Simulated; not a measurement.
# SrHI: the cell at several levels of theory

Cell and atoms of SrHI (database structure) are relaxed in turn with PBE-D3(BJ), r2SCAN+rVV10 and PBE-D4.

Program: an electronic-structure code. PAW datasets, plane waves, zero pressure. Spin-unpolarised throughout; all numbers are computed.

**1. The system as given**

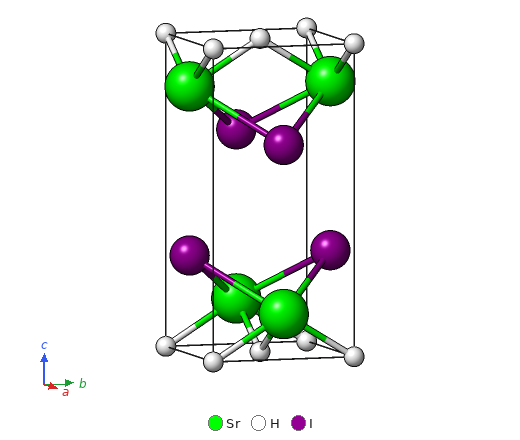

View slightly off an axis; strontium green, hydrogen white, iodine purple.

The structure in full:

```cif
data_structure
_symmetry_space_group_name_H-M 'P 1'
_symmetry_Int_Tables_number 1
_cell_length_a 4.2896
_cell_length_b 4.2896
_cell_length_c 9.0978
_cell_angle_alpha 90.000
_cell_angle_beta 90.000
_cell_angle_gamma 90.000
_cell_volume 167.40
loop_
_atom_site_label
_atom_site_type_symbol
_atom_site_fract_x
_atom_site_fract_y
_atom_site_fract_z
_atom_site_occupancy
Sr1 Sr 0.00000 0.50000 0.14468 1
Sr2 Sr 0.50000 0.00000 0.85532 1
H1 H 0.50000 0.50000 0.00000 1
H2 H 0.00000 0.00000 0.00000 1
I1 I 0.00000 0.50000 0.68477 1
I2 I 0.50000 0.00000 0.31523 1
```

**2. Relaxing with PBE-D3(BJ)**

The input, input.yaml:

```yaml
crystal:
  lattice:
    - [4.28956644, 0.0, 0.0]
    - [0.0, 4.28956644, 0.0]
    - [0.0, 0.0, 9.0978086]
  atoms:
    - { symbol: Sr, position: [0.0, 0.5, 0.14468186] }
    - { symbol: Sr, position: [0.5, 0.0, 0.85531814] }
    - { symbol: H, position: [0.5, 0.5, 0.0] }
    - { symbol: H, position: [0.0, 0.0, 0.0] }
    - { symbol: I, position: [0.0, 0.5, 0.68477347] }
    - { symbol: I, position: [0.5, 0.0, 0.31522653] }
kpoints:
  mp_grid: { grid: [6, 6, 4] }
hamiltonian:
  xc: pbe
  dispersion: d3bj
scf:
  occupations: { method: fermi_dirac, width: 0.02 }
relax:
  f_tol: 0.005
  cell: {}
```

The run is started by

```console
$ dft run input.yaml --threads 2 --pin off --max-ram 29491MiB --backend cpu --events-out ev --progress --plain --runs-dir out
```

The log of the run:

```text
Engine: dft, x86_64-unknown-linux-gnu
Pseudopotentials: kind: paw
Pseudopotential: Sr, paw, valence charge 10, recommended cutoff 420 eV (normal), Sr.paw
Pseudopotential: H, paw, valence charge 1, recommended cutoff 420 eV (normal), H.paw
Pseudopotential: I, paw, valence charge 17, recommended cutoff 420 eV (normal), I.paw
Functional definition: PBE
  parameter kappa = 0.804
  parameter beta = 0.06672455060314922
  exchange = pbe_x(kappa = kappa, mu = beta*pi^2/3)
  correlation = pbe_c(beta = beta)
Crystal: 6 atoms, lattice volume = 167.403 Å³
Basis set: ecut = 420 eV, 3255 PW (Γ), exchange–correlation on 60×60×128 points (8 copies of the dense FFT grid, shifted against one another)
Bands: 34, of which v1, the nominal top of the filled ones, is band 28 counted from 1 (27 counted from 0)
Symmetry: 16 space group operations
Space group: P4/nmm (ITA 129), of the structure as read, at distance tolerance 5.5e-5 Å
k-points: 30 of 144
Non-local potential: Sr, projectors of the file, l = 0: 3, l = 1: 2, l = 2: 2
Non-local potential: H, projectors of the file, l = 0: 2, l = 1: 1
Non-local potential: I, projectors of the file, l = 0: 2, l = 1: 2, l = 2: 2, l = 3: 2
PAW form: soft (Blöchl's): semilocal exchange-correlation on the pseudo side does not see the compensation charge
PAW one-centre angular grid: Sr, 110 points (default); XC on 64 Gauss nodes
PAW one-centre angular grid: H, 110 points (default); XC on 64 Gauss nodes
PAW one-centre angular grid: I, 590 points (default); XC on 64 Gauss nodes
Initial density: superposition of atomic densities (neutral atoms: chi_scale 0, normalization atom), corrected by the library's trained network
Initial wavefunctions: pseudopotential atomic-orbital guess
Functional: x = pbe(κ = 0.804, μ = 0.2195149727645171), c = pbe(β = 0.06672455060314922)
SCF iter   1: F=—  HF=-22154.390703 eV  |F-HF|=—  |Δ(HF+E_count)|=         —  Δρ=1.05e-3  dr2=3.11e-3  ethr=1.77e-3  ⟨swp⟩=13.7  Hψ=6146  notcnv=0
preconditioner: auto → Resta (q_TF=auto, 2.273 Å⁻¹)  ε∞=2.6  [insulator: Δε(μ)=3.444 eV  Ē_g=13.026 eV  σ=0.020 eV  W_gap=1.00  n_scr=38 (ndim 8)  ℏωp=16.2 eV  f_vac=0.064  D(μ)=0.00/eV (n_scr^D=0)  ε∞_Penn≈2.6]
SCF iter   2: F=—  HF=-22154.393562 eV  |F-HF|=—  |Δ(HF+E_count)|=   2.86e-3  Δρ=5.64e-4  dr2=6.19e-4  ethr=5.55e-6  ⟨swp⟩=3.4  Hψ=2721  notcnv=0  defer=49
SCF iter   3: F=—  HF=-22154.394032 eV  |F-HF|=—  |Δ(HF+E_count)|=   4.70e-4  Δρ=2.14e-4  dr2=6.09e-5  ethr=1.10e-6  ⟨swp⟩=2.0  Hψ=1384  notcnv=0  defer=49
SCF iter   4: F=—  HF=-22154.394121 eV  |F-HF|=—  |Δ(HF+E_count)|=   8.89e-5  Δρ=6.43e-5  dr2=6.27e-6  ethr=1.09e-7  ⟨swp⟩=2.9  Hψ=1768  notcnv=0  defer=49
SCF iter   5: F=—  HF=-22154.394133 eV  |F-HF|=—  |Δ(HF+E_count)|=   1.23e-5  Δρ=1.39e-5  dr2=3.90e-7  ethr=1.12e-8  ⟨swp⟩=2.0  Hψ=1277  notcnv=0  defer=49
SCF iter   6: F=-22154.394134 eV  HF=-22154.394134 eV  |F-HF|=3.52e-8  |Δ(HF+E_count)|=   4.29e-7  Δρ=3.17e-6  dr2=2.08e-8  ethr=1.79e-10  ⟨swp⟩=5.3  Hψ=4116  notcnv=0
SCF 1 converged in 6 iterations: F = -22154.394134 eV  dr2 = 2.08e-8
relax step   1: F+E_penalty+E_count = -22154.39413390 eV  Δ(F+E_penalty+E_count) = +0.000e0 eV  max|allowed force component| = 2.513e-2 eV/Å  Δτ_max = 0.0000 Å  P = -1.099 GPa  Ω = 167.403 Å³  (6 SCF iters, dr2 threshold 1.00e-7 eV, accepted)
Crystal: 6 atoms, lattice volume = 155.430 Å³
Basis set: ecut = 420 eV, 3033 PW (Γ), exchange–correlation on 60×60×128 points (8 copies of the dense FFT grid, shifted against one another)
Initial density: handed on by an earlier stage of this run
Initial wavefunctions: those handed on with the density
iter 1 solved again at ethr=1.62e-3 eV; its pass at ethr=3.10e-3 eV (dr2=9.07e-1 eV) is discarded
SCF iter   1: F=—  HF=-22154.657591 eV  |F-HF|=—  |Δ(HF+E_count)|=         —  Δρ=1.17e-2  dr2=9.24e-1  ethr=1.62e-3  ⟨swp⟩=1.1  Hψ=6351  notcnv=0
preconditioner: auto → Resta (q_TF=auto, 2.301 Å⁻¹)  ε∞=2.7  [insulator: Δε(μ)=2.983 eV  Ē_g=12.976 eV  σ=0.020 eV  W_gap=1.00  n_scr=38 (ndim 8)  ℏωp=16.8 eV  f_vac=0.006  D(μ)=0.00/eV (n_scr^D=0)  ε∞_Penn≈2.7]
SCF iter   2: F=—  HF=-22154.436789 eV  |F-HF|=—  |Δ(HF+E_count)|=   2.21e-1  Δρ=3.46e-3  dr2=1.61e-2  ethr=1.62e-3  ⟨swp⟩=4.1  Hψ=1732  notcnv=0
SCF iter   3: F=—  HF=-22154.436348 eV  |F-HF|=—  |Δ(HF+E_count)|=   4.41e-4  Δρ=1.91e-3  dr2=3.89e-3  ethr=2.87e-5  ⟨swp⟩=3.8  Hψ=2113  notcnv=0  defer=50
SCF iter   4: F=—  HF=-22154.436675 eV  |F-HF|=—  |Δ(HF+E_count)|=   3.27e-4  Δρ=3.36e-4  dr2=1.72e-4  ethr=6.94e-6  ⟨swp⟩=2.0  Hψ=1547  notcnv=0  defer=50
SCF iter   5: F=—  HF=-22154.436725 eV  |F-HF|=—  |Δ(HF+E_count)|=   5.05e-5  Δρ=6.92e-5  dr2=7.29e-6  ethr=3.07e-7  ⟨swp⟩=2.5  Hψ=1574  notcnv=0  defer=50
SCF iter   6: F=-22154.436734 eV  HF=-22154.436734 eV  |F-HF|=5.50e-7  |Δ(HF+E_count)|=   8.54e-6  Δρ=1.63e-5  dr2=3.96e-7  ethr=1.07e-9  ⟨swp⟩=6.0  Hψ=4100  notcnv=0
SCF 2 converged in 6 iterations: F = -22154.436734 eV  dr2 = 3.96e-7
relax step   2: F+E_penalty+E_count = -22154.43673407 eV  Δ(F+E_penalty+E_count) = -4.260e-2 eV  max|allowed force component| = 1.722e-1 eV/Å  Δτ_max = 0.1486 Å  P = +0.061 GPa  Ω = 155.430 Å³  energy of the carried Pulay correction = +2.334e-3 eV  (6 SCF iters, dr2 threshold 6.00e-7 eV, accepted)
Crystal: 6 atoms, lattice volume = 153.604 Å³
Basis set: ecut = 420 eV, 2985 PW (Γ), exchange–correlation on 60×60×128 points (8 copies of the dense FFT grid, shifted against one another)
iter 1 solved again at ethr=2.88e-5 eV; its pass at ethr=3.10e-3 eV (dr2=1.61e-2 eV) is discarded
SCF iter   1: F=—  HF=-22154.451017 eV  |F-HF|=—  |Δ(HF+E_count)|=         —  Δρ=3.06e-3  dr2=1.87e-2  ethr=2.88e-5  ⟨swp⟩=3.1  Hψ=7233  notcnv=0
preconditioner: auto → Resta (q_TF=auto, 2.306 Å⁻¹)  ε∞=2.7  [insulator: Δε(μ)=3.261 eV  Ē_g=13.121 eV  σ=0.020 eV  W_gap=1.00  n_scr=38 (ndim 8)  ℏωp=16.9 eV  f_vac=0.004  D(μ)=0.00/eV (n_scr^D=0)  ε∞_Penn≈2.7]
SCF iter   2: F=—  HF=-22154.446139 eV  |F-HF|=—  |Δ(HF+E_count)|=   4.88e-3  Δρ=1.42e-3  dr2=3.23e-3  ethr=2.88e-5  ⟨swp⟩=3.2  Hψ=1840  notcnv=0
SCF iter   3: F=—  HF=-22154.445500 eV  |F-HF|=—  |Δ(HF+E_count)|=   6.40e-4  Δρ=3.36e-4  dr2=1.40e-4  ethr=5.77e-6  ⟨swp⟩=2.4  Hψ=1702  notcnv=0
SCF iter   4: F=—  HF=-22154.445539 eV  |F-HF|=—  |Δ(HF+E_count)|=   3.94e-5  Δρ=8.05e-5  dr2=1.48e-5  ethr=2.49e-7  ⟨swp⟩=3.0  Hψ=1852  notcnv=0
SCF iter   5: F=—  HF=-22154.445542 eV  |F-HF|=—  |Δ(HF+E_count)|=   2.65e-6  Δρ=2.30e-5  dr2=7.94e-7  ethr=2.64e-8  ⟨swp⟩=2.0  Hψ=1734  notcnv=0
SCF iter   6: F=-22154.445543 eV  HF=-22154.445543 eV  |F-HF|=1.93e-8  |Δ(HF+E_count)|=   9.47e-7  Δρ=3.91e-6  dr2=2.36e-8  ethr=1.07e-9  ⟨swp⟩=5.0  Hψ=3790  notcnv=0
SCF 3 converged in 6 iterations: F = -22154.445543 eV  dr2 = 2.36e-8
relax step   3: F+E_penalty+E_count = -22154.44554267 eV  Δ(F+E_penalty+E_count) = -8.809e-3 eV  max|allowed force component| = 1.252e-1 eV/Å  Δτ_max = 0.0599 Å  P = +0.276 GPa  Ω = 153.604 Å³  energy of the carried Pulay correction = +2.705e-3 eV  (6 SCF iters, dr2 threshold 6.00e-7 eV, accepted)
[... 10 lines left out ...]
relax step   4: F+E_penalty+E_count = -22154.45361928 eV  Δ(F+E_penalty+E_count) = -8.077e-3 eV  max|allowed force component| = 3.782e-2 eV/Å  Δτ_max = 0.0159 Å  P = +0.076 GPa  Ω = 154.199 Å³  energy of the carried Pulay correction = +2.584e-3 eV  (5 SCF iters, dr2 threshold 6.00e-7 eV, accepted)
[... 10 lines left out ...]
relax step   5: F+E_penalty+E_count = -22154.46179319 eV  Δ(F+E_penalty+E_count) = -8.174e-3 eV  max|allowed force component| = 3.320e-2 eV/Å  Δτ_max = 0.0282 Å  P = +0.019 GPa  Ω = 152.414 Å³  energy of the carried Pulay correction = +2.949e-3 eV  (5 SCF iters, dr2 threshold 2.27e-7 eV, accepted)
[... 10 lines left out ...]
relax step   6: F+E_penalty+E_count = -22154.46370771 eV  Δ(F+E_penalty+E_count) = -1.915e-3 eV  max|allowed force component| = 1.918e-2 eV/Å  Δτ_max = 0.0125 Å  P = +0.017 GPa  Ω = 151.729 Å³  energy of the carried Pulay correction = +3.091e-3 eV  (5 SCF iters, dr2 threshold 6.89e-8 eV, accepted)
[... 10 lines left out ...]
relax step   7: F+E_penalty+E_count = -22154.46413352 eV  Δ(F+E_penalty+E_count) = -4.258e-4 eV  max|allowed force component| = 5.249e-3 eV/Å  Δτ_max = 0.0088 Å  P = +0.009 GPa  Ω = 151.310 Å³  energy of the carried Pulay correction = +3.178e-3 eV  (5 SCF iters, dr2 threshold 2.30e-8 eV, accepted)
[... 10 lines left out ...]
relax step   8: F+E_penalty+E_count = -22154.46425106 eV  Δ(F+E_penalty+E_count) = -1.175e-4 eV  max|allowed force component| = 2.165e-3 eV/Å  Δτ_max = 0.0054 Å  P = +0.005 GPa  Ω = 151.036 Å³  energy of the carried Pulay correction = +3.235e-3 eV  (6 SCF iters, dr2 threshold 1.72e-9 eV, accepted)
Basis set: ecut = 420 eV, 2955 PW (Γ), exchange–correlation on 60×60×120 points (8 copies of the dense FFT grid, shifted against one another)
Initial wavefunctions: pseudopotential atomic-orbital guess (no wavefunctions were taken with the density)
iter 1 solved again at ethr=6.04e-7 eV; its pass at ethr=3.10e-3 eV (dr2=3.38e-4 eV) is discarded
SCF iter   1: F=—  HF=-22154.462113 eV  |F-HF|=—  |Δ(HF+E_count)|=         —  Δρ=1.20e-4  dr2=2.25e-6  ethr=6.04e-7  ⟨swp⟩=4.1  Hψ=9204  notcnv=0
preconditioner: auto → Resta (q_TF=auto, 2.312 Å⁻¹)  ε∞=2.7  [insulator: Δε(μ)=3.103 eV  Ē_g=13.150 eV  σ=0.020 eV  W_gap=1.00  n_scr=38 (ndim 8)  ℏωp=17.1 eV  f_vac=0.000  D(μ)=0.00/eV (n_scr^D=0)  ε∞_Penn≈2.7]
SCF iter   2: F=—  HF=-22154.462097 eV  |F-HF|=—  |Δ(HF+E_count)|=   1.60e-5  Δρ=6.19e-5  dr2=5.74e-7  ethr=4.01e-9  ⟨swp⟩=2.3  Hψ=1858  notcnv=0
SCF iter   3: F=—  HF=-22154.462103 eV  |F-HF|=—  |Δ(HF+E_count)|=   5.77e-6  Δρ=3.80e-6  dr2=1.01e-8  ethr=1.02e-9  ⟨swp⟩=2.7  Hψ=1710  notcnv=0
SCF iter   4: F=—  HF=-22154.462103 eV  |F-HF|=—  |Δ(HF+E_count)|=   1.96e-8  Δρ=8.37e-7  dr2=4.83e-10  ethr=1.81e-11  ⟨swp⟩=2.4  Hψ=1632  notcnv=0
SCF iter   5: F=-22154.462103 eV  HF=-22154.462103 eV  |F-HF|=7.28e-12  |Δ(HF+E_count)|=  9.60e-10  Δρ=1.72e-7  dr2=2.63e-11  ethr=1.00e-12  ⟨swp⟩=6.0  Hψ=4351  notcnv=0
SCF 9 converged in 5 iterations: F = -22154.462103 eV  dr2 = 2.63e-11
relax step   9: F+E_penalty+E_count = -22154.46210269 eV  Δ(F+E_penalty+E_count) = +2.148e-3 eV  max|allowed force component| = 2.513e-3 eV/Å  Δτ_max = 0.0000 Å  P = -0.004 GPa  Ω = 151.036 Å³  stress off target by 1.31e-2 GPa  SCF on the basis re-selected at this cell (its energy is not comparable with the rows above)  (5 SCF iters)
basis re-selected at this cell: Δ(F+E_penalty+E_count) = +2.148e-3 eV, ΔP = -0.009 GPa vs the last step (what re-selecting the basis moved, of the pressure what is left beyond the Pulay correction that the steps carried, after the strain that the cell walked since its last selection, with what the two solves' SCF thresholds leave and, on support functions, any second-order correction that the steps lacked; it is no measure of the basis error at this ecutwfc). The dense FFT grid was sized anew with the basis: this SCF ran on 30×30×60 points, the steps before it on 30×30×64, so part of this shift can come from that change (see relax.cell in the input reference). This SCF's stress stands 1.31e-2 GPa from its target on what of the cell is left free (relax.cell.stress_tol is 5.00e-2 GPa) and its largest allowed force component is 2.51e-3 eV/Å (relax.f_tol is 5.00e-3 eV/Å): within both
SCF converged after 5 iterations
Free energy (F): -22154.462103 eV
Harris-Foulkes:  -22154.462103 eV  (|F-HF|=7.28e-12)
Internal energy: -22154.462103 eV  (E = F + TS)
E sigma→0 (E₀):  -22154.462103 eV
Fermi energy:    7.904407 eV
--- Per-component energies (eV) ---
  E_band       = -927.444340
  E_kinetic    = 896.628497
  E_local      = -5241.316792  (includes V_loc(G=0)·N_el)
  E_nonlocal   = 225.808482
  E_hartree    = 2358.153085
  E_xc         = -622.622747
  E_vxc        = -607.062467  (∫ρ·V_xc dr)
  E_paw        = -15023.994797  (= ΣΔE_a)
  E_vpaw       = -917.805515  (= ΣTr[D̂ρ^β])
  E_aug_tail   = -0.002645  (compensation charges beyond the density's cutoff)
  E_ewald      = -4745.663319
  E_disp       = -1.451866  (pairwise vdW)
  E_smearing   = -0.000000  (= −TS)
  E_closure    = 0.000000  (closes the sum)
  Σ components = -22154.462103   (vs F -22154.462103, Δ=0.00e0)
--- Forces (eV/Å), atoms counted from 1 ---
  atom   1  Sr     0.00000000    -0.00000000     0.00251341
  atom   2  Sr    -0.00000000     0.00000000    -0.00251341
  atom   3  H     -0.00000000    -0.00000000    -0.00000000
  atom   4  H      0.00000000     0.00000000     0.00000000
  atom   5  I      0.00000000    -0.00000000    -0.00023573
  atom   6  I     -0.00000000     0.00000000     0.00023573
  max |Σ_I F_I| component: 3.39e-21 eV/Å
--- Stress (GPa, compression-positive) ---
        0.000260      -0.000000       0.000000
       -0.000000       0.000260       0.000000
        0.000000       0.000000      -0.013140
  P = ⅓ Tr σ = -0.0042 GPa (-0.042 kbar)
--- Relaxed structure (8 steps of the walk, 8 accepted, 1 SCFs on fresh bases) ---
  F+E_penalty+E_count = -22154.46210269 eV   max|allowed force component| = 2.513e-3 eV/Å   (the final SCF, on the basis selected at the relaxed cell)
  cell:  # Å, volume = 151.0355 Å³
    - [4.294233396979451, 3.2790452887373912e-34, -1.7566268917023006e-33]
    - [2.904297255738832e-34, 4.294233396979451, 3.091671272238112e-34]
    - [-4.1230619648287905e-33, 6.557173990045679e-34, 8.190450645930584]
  atoms:
    - { symbol: Sr, position: [-4.04345959942076e-34, 0.5, 0.15605968677676282] }
    - { symbol: Sr, position: [0.5, 1.4498315542468814e-35, 0.8439403132232369] }
    - { symbol: H, position: [0.5, 0.5, -1.112270077492215e-19] }
    - { symbol: H, position: [-6.214691337375318e-34, -1.3562940346180476e-35, -1.1122700774922194e-19] }
    - { symbol: I, position: [9.874943528000073e-34, 0.5, 0.6647670965368034] }
    - { symbol: I, position: [0.5, 3.273813187009097e-36, 0.3352329034631965] }
```

Wall time 26 s (2 threads of AMD EPYC 7R13 (Zen 3), shared host); peak memory 0.64 GiB.

Step by step:

```tsv
step	energy change (meV/atom)	largest force (eV/Å)	pressure (GPa)	volume (Å³/atom)
1	0.0	0.0251	-1.10	27.901
2	-7.1	0.1722	0.06	25.905
3	-8.6	0.1252	0.28	25.601
4	-9.9	0.0378	0.08	25.700
5	-11.3	0.0332	0.02	25.402
6	-11.6	0.0192	0.02	25.288
7	-11.7	0.0052	0.01	25.218
8	-11.7	0.0022	0.00	25.173
9	-11.3	0.0025	0.00	25.173
```

Step 9 solves the same cell on a plane-wave basis chosen anew, so the energy can jump there without a move.

The table lists every geometry solved, with passes on a fresh basis, whose energies don't compare exactly with the rows above.

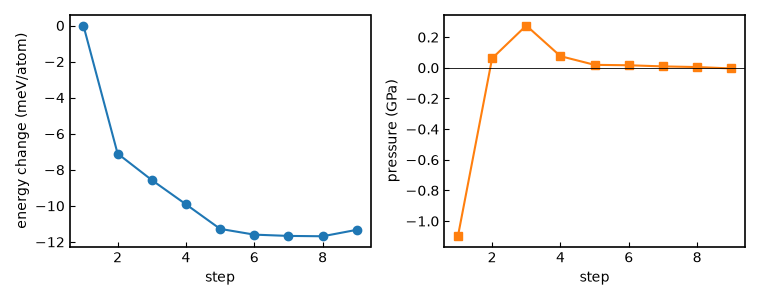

How energy and pressure fell into place.

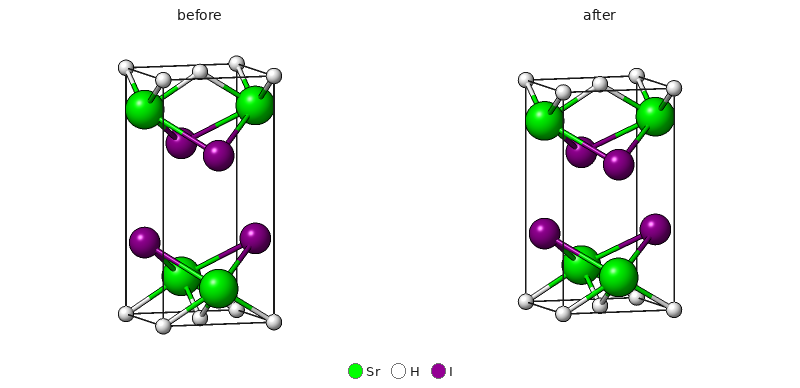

Start and end of the relaxation side by side.

|  | before | after | change |
| --- | --- | --- | --- |
| a (Å) | 4.290 | 4.294 | +0.11 % |
| c (Å) | 9.098 | 8.190 | -9.97 % |
| volume (Å³/atom) | 27.901 | 25.173 | -9.78 % |
| shortest distance (Å) | 2.516 | 2.499 | -0.70 % |
| space group | P4/nmm | P4/nmm | same |

[end of part 1 of 3]
